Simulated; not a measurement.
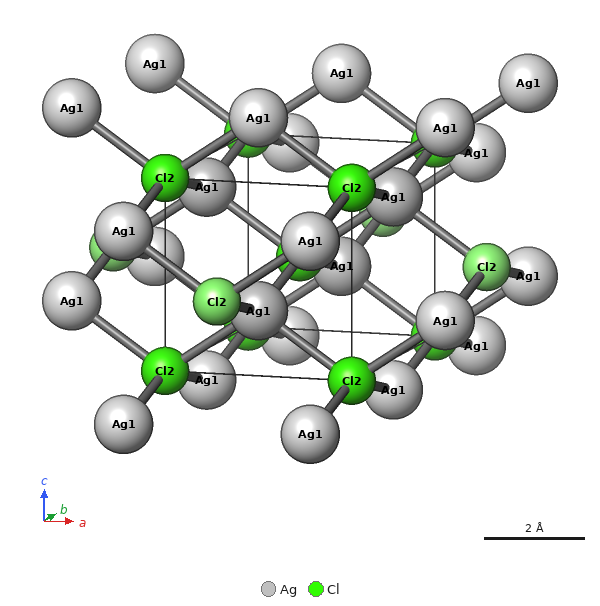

Figure 1. The structure as given in the input (ball-and-stick view of the cell 2 times as large as that of the calculation, set on its symmetry axes, seen slightly off an axis; neighbours outside the cell are drawn fainter; atoms are numbered from 1 in the order of the input).

## What a change does: single-point calculation on AgCl

System: AgCl (Imm2, 2 atoms in the cell).
Method of run 1: DFT LDA, scalar-relativistic, plane waves, PAW, no spin polarisation.

The structure derives from an entry of the Crystallography Open Database. Text and figures count atoms from 1; the logs count them from 0 in places.

Input, run 1:
```yaml
crystal:
  lattice:
    - [0.0, 2.77315, 2.77315]
    - [2.77315, 0.0, 2.77315]
    - [2.77315, 2.77315, 0.0]
  atoms:
    - { symbol: Ag, position: [0.5, 0.3377296576, 0.5] }
    - { symbol: Cl, position: [0.0, 0.0, 0.0] }
basis:
  ecutwfc: 420
kpoints:
  mp_grid: { grid: [8, 8, 8] }
hamiltonian:
  xc: lda
scf:
  occupations: { method: gaussian, width: 0.05 }
output:
  forces: true
  stress: true
  eigenvalues: true
```

Command:
```bash
dft run input.yaml --threads 1 --pin off --max-ram 1228MiB --backend cpu --events-out ev --progress --plain --runs-dir out
```

Hardware: 1 thread of an x86-64 CPU, shared host.

Output, shortened to warnings, some set-up lines, iterations and results (run 1):
```
Basis set: ecut = 420 eV, 869 PW (Γ)
Symmetry: 4 space group operations
k-points: 95 of 512 (time reversal used)
Initial density: superposition of atomic densities (neutral atoms: chi_scale 0, normalization atom), corrected by the library's trained network
[...]
SCF iter   1: F=—  HF=-8502.672783 eV  |F-HF|=—  |Δ(HF+E_count)|=         —  Δρ=1.14e-2  dr2=5.34e-2  ethr=1.77e-3  ⟨swp⟩=6.3  Hψ=8432  notcnv=0
SCF iter   2: F=—  HF=-8502.658127 eV  |F-HF|=—  |Δ(HF+E_count)|=   1.47e-2  Δρ=5.10e-3  dr2=6.21e-3  ethr=2.06e-4  ⟨swp⟩=2.2  Hψ=3562  notcnv=0
SCF iter   3: F=—  HF=-8502.656257 eV  |F-HF|=—  |Δ(HF+E_count)|=   1.87e-3  Δρ=2.00e-3  dr2=8.98e-4  ethr=2.39e-5  ⟨swp⟩=2.3  Hψ=2827  notcnv=0
SCF iter   4: F=—  HF=-8502.656044 eV  |F-HF|=—  |Δ(HF+E_count)|=   2.13e-4  Δρ=7.41e-4  dr2=1.50e-4  ethr=3.45e-6  ⟨swp⟩=2.0  Hψ=2129  notcnv=0
SCF iter   5: F=—  HF=-8502.655995 eV  |F-HF|=—  |Δ(HF+E_count)|=   4.91e-5  Δρ=8.29e-5  dr2=1.40e-6  ethr=5.75e-7  ⟨swp⟩=2.3  Hψ=2770  notcnv=0
SCF iter   6: F=—  HF=-8502.655985 eV  |F-HF|=—  |Δ(HF+E_count)|=   9.85e-6  Δρ=1.39e-5  dr2=2.61e-8  ethr=3.85e-10  ⟨swp⟩=4.0  Hψ=7375  notcnv=0
SCF iter   7: F=-8502.655985 eV  HF=-8502.655985 eV  |F-HF|=2.66e-10  |Δ(HF+E_count)|=   5.09e-9  Δρ=1.92e-6  dr2=7.70e-10  ethr=1.01e-10  ⟨swp⟩=2.0  Hψ=4845  notcnv=0
SCF 1 converged in 7 iterations: F = -8502.655985 eV  dr2 = 7.70e-10
SCF converged after 7 iterations
Free energy (F): -8502.655985 eV
Harris-Foulkes:  -8502.655985 eV  (|F-HF|=2.66e-10)
Internal energy: -8502.655985 eV  (E = F + TS)
E sigma→0 (E₀):  -8502.655985 eV
Fermi energy:    8.392064 eV
--- Per-component energies (eV) ---
  E_band       = -371.332801
  E_kinetic    = 690.177871
  E_local      = -3282.832607  (includes V_loc(G=0)·N_el)
  E_nonlocal   = 120.248663
  E_hartree    = 1435.385245
  E_xc         = -287.927908
  E_vxc        = -353.891048  (∫ρ·V_xc dr)
  E_paw        = -4398.483730  (= ΣΔE_a)
  E_vpaw       = -415.806823  (= ΣTr[D̂ρ^β])
  E_aug_tail   = 0.000355  (compensation charges beyond the density's cutoff)
  E_ewald      = -2780.139172
  E_core_change = 0.915299  (= ΣΔE_core)
  E_smearing   = -0.000000  (= −TS)
  E_closure    = -0.000000  (closes the sum)
  Σ components = -8502.655985   (vs F -8502.655985, Δ=0.00e0)
--- Forces (eV/Å), atoms counted from 1 ---
  atom   1  Ag     0.54779877     0.00000000     0.54779877
  atom   2  Cl    -0.54779075     0.00000000    -0.54779075
  max |Σ_I F_I| component: 8.02e-6 eV/Å
--- Stress (GPa, compression-positive) ---
        3.970919       0.000000      -3.954201
        0.000000      -4.328640       0.000000
       -3.954201       0.000000       3.970919
  P = ⅓ Tr σ = 1.2044 GPa (12.044 kbar)
```

Run 2 used a changed input.

The two runs side by side:

```tsv
quantity	run 1	run 2
outcome	converged	converged
free energy per atom (eV)	−4251.3280	−4251.4054
gap on the mesh (eV)	0.64	0.57
pressure (GPa)	1.20	−3.94
largest force (eV/Å)	0.775	0.247
SCF iterations	7	7
irreducible k-points	95	95
plane waves at Γ	869	869
wall time (shared host)	7.8 s	6.8 s
```

Which change of the input explains these differences?

The change (lines with − go, lines with + come):
```diff
-    - { symbol: Ag, position: [0.5, 0.3377296576, 0.5] }
+    - { symbol: Ag, position: [0.5, 0.4188648288, 0.5] }
```

With the same functional and potentials, run 2 lies 77.4 meV per atom lower. The gap on the mesh goes from 0.64 to 0.57 eV. The pressure goes from 1.20 to −3.94 GPa. The largest force goes from 0.775 to 0.247 eV/Å. The number of SCF iterations is the same.

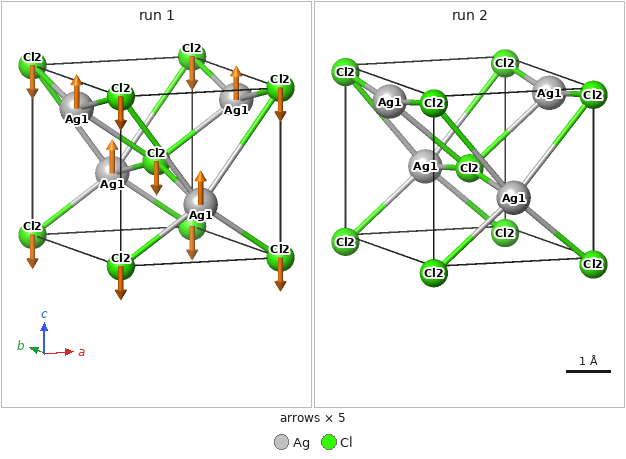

Figure 2. The two input geometries at one scale (ball-and-stick view of the cell 2 times as large as that of the calculation, set on its symmetry axes, seen slightly off an axis). The orange arrows on the first give the shifts of the atoms relative to the cell, magnified 5 times. The largest moves, 0.16 Å, are those of Ag1 and Cl2. By element the largest moves are Cl 0.16 Å, Ag 0.16 Å. The cell doesn't change. Among the contacts that change: Ag1–Cl2 3.254 → 3.007 Å.

Output, shortened to warnings, some set-up lines, iterations and results (run 2):
```
Basis set: ecut = 420 eV, 869 PW (Γ)
Symmetry: 4 space group operations
k-points: 95 of 512 (time reversal used)
Initial density: superposition of atomic densities (neutral atoms: chi_scale 0, normalization atom), corrected by the library's trained network
[...]
SCF iter   1: F=—  HF=-8502.828154 eV  |F-HF|=—  |Δ(HF+E_count)|=         —  Δρ=1.16e-2  dr2=5.45e-2  ethr=1.77e-3  ⟨swp⟩=5.9  Hψ=7792  notcnv=0
SCF iter   2: F=—  HF=-8502.812678 eV  |F-HF|=—  |Δ(HF+E_count)|=   1.55e-2  Δρ=4.82e-3  dr2=5.06e-3  ethr=2.10e-4  ⟨swp⟩=2.2  Hψ=3523  notcnv=0
SCF iter   3: F=—  HF=-8502.811104 eV  |F-HF|=—  |Δ(HF+E_count)|=   1.57e-3  Δρ=1.96e-3  dr2=8.49e-4  ethr=1.95e-5  ⟨swp⟩=2.1  Hψ=2796  notcnv=0
SCF iter   4: F=—  HF=-8502.810905 eV  |F-HF|=—  |Δ(HF+E_count)|=   2.00e-4  Δρ=7.41e-4  dr2=1.67e-4  ethr=3.27e-6  ⟨swp⟩=2.0  Hψ=2171  notcnv=0
SCF iter   5: F=—  HF=-8502.810853 eV  |F-HF|=—  |Δ(HF+E_count)|=   5.20e-5  Δρ=8.42e-5  dr2=1.91e-6  ethr=6.44e-7  ⟨swp⟩=2.5  Hψ=2342  notcnv=0
SCF iter   6: F=—  HF=-8502.810836 eV  |F-HF|=—  |Δ(HF+E_count)|=   1.72e-5  Δρ=1.14e-5  dr2=1.94e-8  ethr=3.85e-10  ⟨swp⟩=3.6  Hψ=7385  notcnv=0
SCF iter   7: F=-8502.810836 eV  HF=-8502.810836 eV  |F-HF|=8.19e-11  |Δ(HF+E_count)|=  6.44e-10  Δρ=1.16e-6  dr2=2.64e-10  ethr=7.48e-11  ⟨swp⟩=2.0  Hψ=4845  notcnv=0
SCF 1 converged in 7 iterations: F = -8502.810836 eV  dr2 = 2.64e-10
SCF converged after 7 iterations
Free energy (F): -8502.810836 eV
Harris-Foulkes:  -8502.810836 eV  (|F-HF|=8.19e-11)
Internal energy: -8502.810836 eV  (E = F + TS)
E sigma→0 (E₀):  -8502.810836 eV
Fermi energy:    8.168097 eV
--- Per-component energies (eV) ---
  E_band       = -367.827558
  E_kinetic    = 688.501596
  E_local      = -3231.989372  (includes V_loc(G=0)·N_el)
  E_nonlocal   = 120.643900
  E_hartree    = 1412.082799
  E_xc         = -287.110679
  E_vxc        = -352.817364  (∫ρ·V_xc dr)
  E_paw        = -4398.768709  (= ΣΔE_a)
  E_vpaw       = -416.332549  (= ΣTr[D̂ρ^β])
  E_aug_tail   = 0.000358  (compensation charges beyond the density's cutoff)
  E_ewald      = -2807.086027
  E_core_change = 0.915299  (= ΣΔE_core)
  E_smearing   = -0.000000  (= −TS)
  E_closure    = 0.000000  (closes the sum)
  Σ components = -8502.810836   (vs F -8502.810836, Δ=0.00e0)
--- Forces (eV/Å), atoms counted from 1 ---
  atom   1  Ag     0.17458075     0.00000000     0.17458075
  atom   2  Cl    -0.17457501     0.00000000    -0.17457501
  max |Σ_I F_I| component: 5.73e-6 eV/Å
--- Stress (GPa, compression-positive) ---
       -3.256261       0.000000      -0.643569
        0.000000      -5.319939       0.000000
       -0.643569       0.000000      -3.256261
  P = ⅓ Tr σ = -3.9442 GPa (-39.442 kbar)
```
